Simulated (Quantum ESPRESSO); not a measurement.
**Relaxation of cell and atoms of Te (part 1 of 2)**

The run: relaxation of cell and atoms of Te (P3₁21, 3 atoms in the cell). Method and program: Kohn-Sham DFT of a periodic cell, rev-vdW-DF2, PseudoDojo 0.4.1 SR PBE standard, no spin polarisation (Quantum ESPRESSO 7.5).

The structure derives from an entry of the Crystallography Open Database.

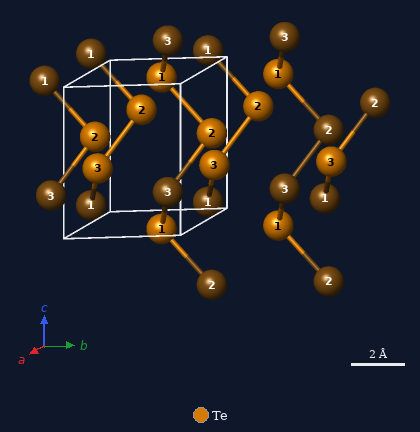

Fig. 1: The structure (ball-and-stick view of the cell of the calculation, repeated 1 × 2 × 1, seen slightly off an axis; neighbours outside the cell are drawn fainter; atoms are numbered from 1 in the order of the input). Near neighbours in the crystal (not all of them lie inside the picture): Te has 2 Te at 2.86 Å.

### The input
```
&CONTROL
  calculation = 'vc-relax'
  prefix = 'pwscf'
  outdir = './tmp'
  pseudo_dir = './pseudo'
  tprnfor = .true.
  tstress = .true.
  disk_io = 'low'
  nstep = 40
  forc_conv_thr = 0.0004
  etot_conv_thr = 1d-05
/
&SYSTEM
  ibrav = 0
  nat = 3
  ntyp = 1
  ecutwfc = 80
  nbnd = 33
  input_dft = 'vdw-df2-b86r'
  occupations = 'smearing'
  smearing = 'fd'
  degauss = 0.00367493
/
&ELECTRONS
  conv_thr = 6d-10
  electron_maxstep = 120
  mixing_beta = 0.5
/
&IONS
  ion_dynamics = 'bfgs'
/
&CELL
  cell_dynamics = 'bfgs'
  press = 0
  press_conv_thr = 0.3
/
ATOMIC_SPECIES
Te   127.6000 Te.upf
CELL_PARAMETERS bohr
   8.4168401591    0.0000000000    0.0000000000
  -4.2084200795    7.2891973974    0.0000000000
   0.0000000000    0.0000000000   11.1947375623
ATOMIC_POSITIONS bohr
Te     3.0763550781    5.3284032975    0.0000000000
Te    -1.1320650014    1.9607940999    7.4631583752
Te     2.2641300028    0.0000000000    3.7315791871
K_POINTS automatic
4 4 3 0 0 0
```

Run as:
```bash
OMP_NUM_THREADS=1 pw.x -in pw.in > pw.out
```

### What the program printed
```
This program is part of the open-source Quantum ESPRESSO suite
     for quantum simulation of materials; please cite
         "P. Giannozzi et al., J. Phys.:Condens. Matter 21 395502 (2009);
         "P. Giannozzi et al., J. Phys.:Condens. Matter 29 465901 (2017);
         "P. Giannozzi et al., J. Chem. Phys. 152 154105 (2020);
          URL
     in publications or presentations arising from this work. More details at

     IMPORTANT: XC functional enforced from input :
     Exchange-correlation= VDW-DF2-B86R
                           (   1   4  26   0   2   0   0)
     Any further DFT definition will be discarded
     Please, verify this is what you really want

     Message from routine setup:
     using ibrav=0 with symmetry is DISCOURAGED, use correct ibrav instead

     G-vector sticks info
     --------------------
     sticks:   dense  smooth     PW     G-vecs:    dense   smooth      PW
     Sum        1555    1555    433                66321    66321    9717

     Using Slab Decomposition

     bravais-lattice index     =            0
     lattice parameter (alat)  =       8.4168  a.u.
     unit-cell volume          =     686.8196 (a.u.)^3
     number of atoms/cell      =            3
     number of atomic types    =            1
     number of electrons       =        48.00
     number of Kohn-Sham states=           33
     kinetic-energy cutoff     =      80.0000  Ry
     charge density cutoff     =     320.0000  Ry
     scf convergence threshold =      6.0E-10
     mixing beta               =       0.5000
     number of iterations used =            8  plain     mixing
     energy convergence thresh.=      1.0E-05
     force convergence thresh. =      4.0E-04
     press convergence thresh. =      3.0E-01
     Exchange-correlation= VDW-DF2-B86R
                           (   1   4  26   0   2   0   0)
     nstep                     =           40

     celldm(1)=   8.416840  celldm(2)=   0.000000  celldm(3)=   0.000000
     celldm(4)=   0.000000  celldm(5)=   0.000000  celldm(6)=   0.000000

     crystal axes: (cart. coord. in units of alat)
               a(1) = (   1.000000   0.000000   0.000000 )
               a(2) = (  -0.500000   0.866025   0.000000 )
               a(3) = (   0.000000   0.000000   1.330040 )

     reciprocal axes: (cart. coord. in units 2 pi/alat)
               b(1) = (  1.000000  0.577350 -0.000000 )
               b(2) = (  0.000000  1.154701  0.000000 )
               b(3) = (  0.000000 -0.000000  0.751857 )

     PseudoPot. # 1 for Te read from file:
     Te.upf
     Pseudo is Norm-conserving + core correction, Zval = 16.0
     Generated using ONCVPSP code by D. R. Hamann
     Using radial grid of 1294 points,  6 beta functions with:
                l(1) =   0
                l(2) =   0
                l(3) =   1
                l(4) =   1
                l(5) =   2
                l(6) =   2

     atomic species   valence    mass     pseudopotential
     Te               16.00   127.60000     Te( 1.00)

      6 Sym. Ops. (no inversion) found ( 4 have fractional translation)

   Cartesian axes

     site n.     atom                  positions (alat units)
         1        Te     tau(   1) = (   0.3655000   0.6330646   0.0000000  )
         2        Te     tau(   2) = (  -0.1345000   0.2329608   0.8866936  )
         3        Te     tau(   3) = (   0.2690000   0.0000000   0.4433468  )

     number of k points=     9  Fermi-Dirac smearing, width (Ry)=  0.0037
                       cart. coord. in units 2pi/alat
        k(    1) = (   0.0000000   0.0000000   0.0000000), wk =   0.0416667
        k(    2) = (   0.0000000   0.0000000   0.2506190), wk =   0.0833333
        k(    3) = (   0.0000000   0.2886751   0.0000000), wk =   0.2500000
        k(    4) = (   0.0000000   0.2886751   0.2506190), wk =   0.2500000
        k(    5) = (   0.0000000  -0.5773503   0.0000000), wk =   0.1250000
        k(    6) = (   0.0000000  -0.5773503   0.2506190), wk =   0.2500000
        k(    7) = (   0.2500000   0.4330127   0.0000000), wk =   0.2500000
        k(    8) = (   0.2500000   0.4330127   0.2506190), wk =   0.5000000
        k(    9) = (   0.0000000   0.2886751  -0.2506190), wk =   0.2500000

     Dense  grid:    66321 G-vectors     FFT dimensions: (  48,  48,  72)

     Initial potential from superposition of free atoms

     starting charge      47.9994, renormalised to      48.0000

     %%%%%%%%%%%%%%%%%%%%%%%%%%%%%%%%%%%%%%%%%%%%%%%%%%%%%%%%%%%%%%%%%%%%%%%%
     %                                                                      %
     % You are using vdW-DF, which was implemented by the Thonhauser group. %
     % Please cite the following two papers that made this development      %
     % possible and the two reviews that describe the various versions:     %
     %                                                                      %
     %   T. Thonhauser et al., PRL 115, 136402 (2015).                      %
     %   T. Thonhauser et al., PRB 76, 125112 (2007).                       %
     %   K. Berland et al., Rep. Prog. Phys. 78, 066501 (2015).             %
     %   D.C. Langreth et al., J. Phys.: Condens. Matter 21, 084203 (2009). %
     %                                                                      %
     % If you are calculating stress with vdW-DF, please also cite:         %
     %                                                                      %
     %   R. Sabatini et al., J. Phys.: Condens. Matter 24, 424209 (2012).   %
     %                                                                      %
     %%%%%%%%%%%%%%%%%%%%%%%%%%%%%%%%%%%%%%%%%%%%%%%%%%%%%%%%%%%%%%%%%%%%%%%%

     %%%%%%%%%%%%%%%%%%%%%%%%%%%%%%%%%%%%%%%%%%%%%%%%%%%%%%%%%%%%%%%%%%%%%%%%
     %                                                                      %
     %  vdW-DF NEWS:                                                        %
     %                                                                      %
     %  * vdW-DF3 is now available. DOI: 10.1021/acs.jctc.0c00471           %
     %    use with input_dft = 'vdW-DF3-opt1' or 'vdW-DF3-opt2'             %
     %                                                                      %
     %  * Unscreened and range-separated hybrid vdW-DF-cx functionals       %
     %    DOI: 10.1063/1.4986522 and 10.1088/1361-648X/ac2ad2               %
     %    use with input_dft = 'vdW-DF-cx0'    and 'vdW-DF-ahcx'            %
     %  * Unscreened and range-separated hybrid vdW-DF2-b86r functionals    %
     %    DOI: 10.1063/1.4986522 and DOI: 10.1103/PhysRevX.12.041003        %
     %    use with input_dft = 'vdW-DF2-br0' and 'vdW-DF2-ahbr'             %
     %                                                                      %
     %%%%%%%%%%%%%%%%%%%%%%%%%%%%%%%%%%%%%%%%%%%%%%%%%%%%%%%%%%%%%%%%%%%%%%%%

     Starting wfcs are   27 randomized atomic wfcs +    6 random wfcs

     Self-consistent Calculation

     iteration #  1     ecut=    80.00 Ry     beta= 0.50
     Davidson diagonalization with overlap
     ethr =  1.00E-02,  avg # of iterations =  6.6

     Threshold (ethr) on eigenvalues was too large:
     Diagonalizing with lowered threshold

     Davidson diagonalization with overlap
     ethr =  3.63E-05,  avg # of iterations =  7.2

     total energy              =    -628.92056461 Ry
     estimated scf accuracy    <       0.01730435 Ry

     iteration #  2     ecut=    80.00 Ry     beta= 0.50
     Davidson diagonalization with overlap
     ethr =  3.61E-05,  avg # of iterations =  1.0

     total energy              =    -628.92153113 Ry
     estimated scf accuracy    <       0.00271924 Ry

     iteration #  3     ecut=    80.00 Ry     beta= 0.50
     Davidson diagonalization with overlap
     ethr =  5.67E-06,  avg # of iterations =  1.4

     total energy              =    -628.92175512 Ry
     estimated scf accuracy    <       0.00021325 Ry

     iteration #  4     ecut=    80.00 Ry     beta= 0.50
     Davidson diagonalization with overlap
     ethr =  4.44E-07,  avg # of iterations =  2.4

     total energy              =    -628.92178421 Ry
     estimated scf accuracy    <       0.00001615 Ry

     iteration #  5     ecut=    80.00 Ry     beta= 0.50
     Davidson diagonalization with overlap
     ethr =  3.36E-08,  avg # of iterations =  2.0

     total energy              =    -628.92178624 Ry
     estimated scf accuracy    <       0.00000053 Ry

     iteration #  6     ecut=    80.00 Ry     beta= 0.50
     Davidson diagonalization with overlap
     ethr =  1.11E-09,  avg # of iterations =  2.0

     total energy              =    -628.92178635 Ry
     estimated scf accuracy    <       0.00000004 Ry

     iteration #  7     ecut=    80.00 Ry     beta= 0.50
     Davidson diagonalization with overlap
     ethr =  7.80E-11,  avg # of iterations =  2.1

     total energy              =    -628.92178636 Ry
     estimated scf accuracy    <          1.3E-09 Ry

     iteration #  8     ecut=    80.00 Ry     beta= 0.50
     Davidson diagonalization with overlap
     ethr =  2.69E-12,  avg # of iterations =  3.2

     End of self-consistent calculation

          k = 0.0000 0.0000 0.0000 (  8245 PWs)   bands (ev):

   -28.3345 -28.3345 -28.2864 -28.2829 -28.2829 -28.2121 -28.1506 -28.1485
   -28.1485 -28.1190 -28.1166 -28.1166 -28.0963 -28.0714 -28.0714  -4.7292
    -1.4635  -1.4635   5.8754   6.1632   6.1632   7.2491   7.2491   8.0698
     9.8997   9.8997  10.5035  14.0074  14.0074  14.9421  15.3830  15.3830
    15.6298

          k = 0.0000 0.0000 0.2506 (  8270 PWs)   bands (ev):

   -28.3536 -28.3061 -28.2908 -28.2901 -28.2654 -28.2327 -28.1516 -28.1512
   -28.1437 -28.1186 -28.1181 -28.1165 -28.0863 -28.0741 -28.0735  -4.3328
    -3.1860   0.2498   5.2320   6.0840   6.3955   7.5182   7.6215   8.0270
     9.4251   9.4947   9.7246  13.2366  14.3372  14.6312  15.7318  16.3812
    16.4350

          k = 0.0000 0.2887 0.0000 (  8281 PWs)   bands (ev):

   -28.3333 -28.3319 -28.2866 -28.2824 -28.2818 -28.2130 -28.1527 -28.1477
   -28.1468 -28.1200 -28.1175 -28.1152 -28.1048 -28.0718 -28.0656  -4.3292
    -1.6534  -1.3633   4.3455   5.0511   5.5467   7.3768   7.9335   8.1035
     9.7387   9.9542  10.7708  12.7928  14.3375  15.5338  16.3009  16.7369
    17.3233

          k = 0.0000 0.2887 0.2506 (  8293 PWs)   bands (ev):

   -28.3530 -28.3043 -28.2898 -28.2894 -28.2645 -28.2326 -28.1525 -28.1515
   -28.1425 -28.1215 -28.1163 -28.1156 -28.0941 -28.0798 -28.0636  -3.9518
    -2.9596  -0.2987   4.2833   4.9187   5.7882   7.3806   7.4536   8.3222
     9.7456  10.3068  10.3558  12.7864  15.0541  15.5842  16.0917  16.9917
    17.3460

          k = 0.0000-0.5774 0.0000 (  8332 PWs)   bands (ev):

   -28.3321 -28.3295 -28.2867 -28.2820 -28.2807 -28.2136 -28.1540 -28.1470
   -28.1457 -28.1206 -28.1184 -28.1142 -28.1111 -28.0723 -28.0619  -3.6859
    -2.1991  -1.2455   4.1073   4.5288   5.3462   5.4120   7.8957   8.1069
     9.7417   9.8014  11.9321  12.5629  16.3734  17.6814  18.1021  18.2070
    18.5492

          k = 0.0000-0.5774 0.2506 (  8308 PWs)   bands (ev):

   -28.3524 -28.3027 -28.2897 -28.2878 -28.2638 -28.2320 -28.1539 -28.1511
   -28.1416 -28.1228 -28.1166 -28.1141 -28.1000 -28.0819 -28.0594  -3.4155
    -2.6184  -1.1749   3.4688   4.7675   5.4091   6.8251   7.0438   7.6853
    10.3685  10.7743  11.2376  13.0715  14.8529  17.4784  17.6980  17.8330
    18.2825

          k = 0.2500 0.4330 0.0000 (  8306 PWs)   bands (ev):

   -28.3316 -28.3301 -28.2867 -28.2817 -28.2810 -28.2134 -28.1541 -28.1467
   -28.1460 -28.1203 -28.1189 -28.1140 -28.1113 -28.0697 -28.0643  -3.7271
    -1.8972  -1.5462   4.2979   4.3402   5.6479   6.3137   6.6228   6.7080
    11.0961  11.4440  11.6048  13.4139  13.8613  16.5565  17.2118  18.4932
    18.7024

          k = 0.2500 0.4330 0.2506 (  8302 PWs)   bands (ev):

   -28.3523 -28.3027 -28.2895 -28.2881 -28.2639 -28.2319 -28.1537 -28.1513
   -28.1416 -28.1228 -28.1164 -28.1143 -28.1002 -28.0816 -28.0594  -3.4269
    -2.6309  -1.1096   3.7916   4.2813   4.8737   6.5526   7.9379   8.6406
     9.6325  10.4574  11.5239  13.8113  14.5256  15.7845  16.6474  17.8571
    18.3432

          k = 0.0000 0.2887-0.2506 (  8293 PWs)   bands (ev):

   -28.3532 -28.3043 -28.2904 -28.2888 -28.2647 -28.2323 -28.1530 -28.1510
   -28.1426 -28.1212 -28.1173 -28.1147 -28.0945 -28.0774 -28.0656  -3.9732
    -2.8968  -0.4290   4.7519   5.4143   5.9343   6.3950   6.8999   7.4266
    10.3688  10.8743  11.4474  13.8659  14.4542  14.6106  15.4440  16.0923
    16.5654

     the Fermi energy is     9.0700 ev

!    total energy              =    -628.92178636 Ry
     estimated scf accuracy    <          1.2E-10 Ry
     smearing contrib. (-TS)   =      -0.00000628 Ry
     internal energy E=F+TS    =    -628.92178008 Ry

     The total energy is F=E-TS. E is the sum of the following terms:
     one-electron contribution =    -289.74226892 Ry
     hartree contribution      =     161.05149230 Ry
     xc contribution           =    -147.41589278 Ry
     ewald contribution        =    -352.81511068 Ry

     convergence has been achieved in   8 iterations
```

Time and hardware: the rev-vdW-DF2 cell relaxation behind this (3 atoms in its input) took 6.8 min (wall time) on one thread of Arm Neoverse V1. The host was shared with other jobs.
